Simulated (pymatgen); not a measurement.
# NH₄Br seen with X-rays and with neutrons

NH₄Br, tetragonal, space group P4/nmm (No. 129); a = 5.826 Å and c = 4.136 Å. Both patterns were computed from this one structure by kinematic theory, for Cu Kα radiation (1.5418 Å) and neutrons of 1.494 Å (nuclear scattering alone). The axis Q = 4π sin θ/λ doesn’t depend on the wavelength, so lines of the same planes stand at the same place.

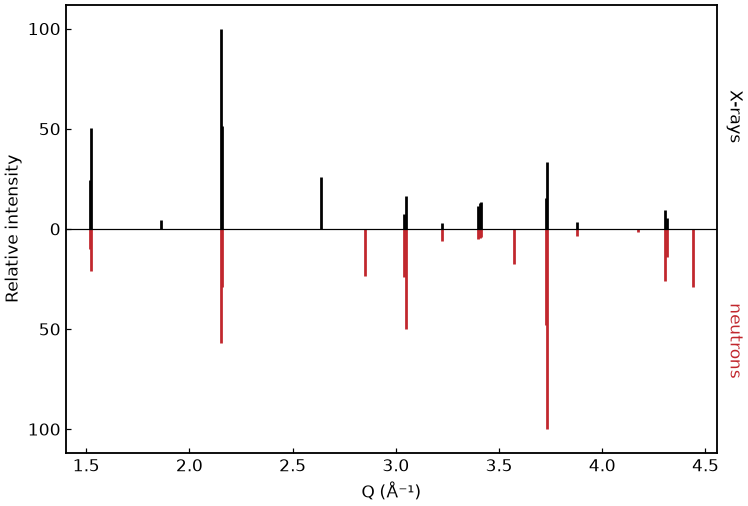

In the range that both cover, (111) (d = 2.919 Å) is the strongest line with X-rays and (311) (d = 1.683 Å) with neutrons. (311) goes from 33 % with X-rays to 100 % with neutrons. (111) goes from 100 % with X-rays to 57 % with neutrons. X-rays scatter from electrons, so Br with 35 of them outweighs H with 1, and the atoms' scattering falls off towards high Q. Neutrons scatter from nuclei, without such a fall-off, and with scattering lengths that have nothing to do with the number of electrons: 6.8 fm for Br, 9.4 fm for N and −3.7 fm for H. The negative sign of H means a phase opposite to that of the other nuclei. The X-ray pattern was computed with the atoms at rest, the neutron pattern with B factors of 0.5 to 1.2 Å². Both patterns are scaled to their strongest line in the range shown; lines under about 2 % are missing.

Run times and hardware (pymatgen, H4BrN), all on 1 thread of Arm Neoverse N1, shared host:

| run | wall time |
| --- | --- |
| X-ray powder pattern | 2.8 s |
| neutron powder pattern | 2.8 s |
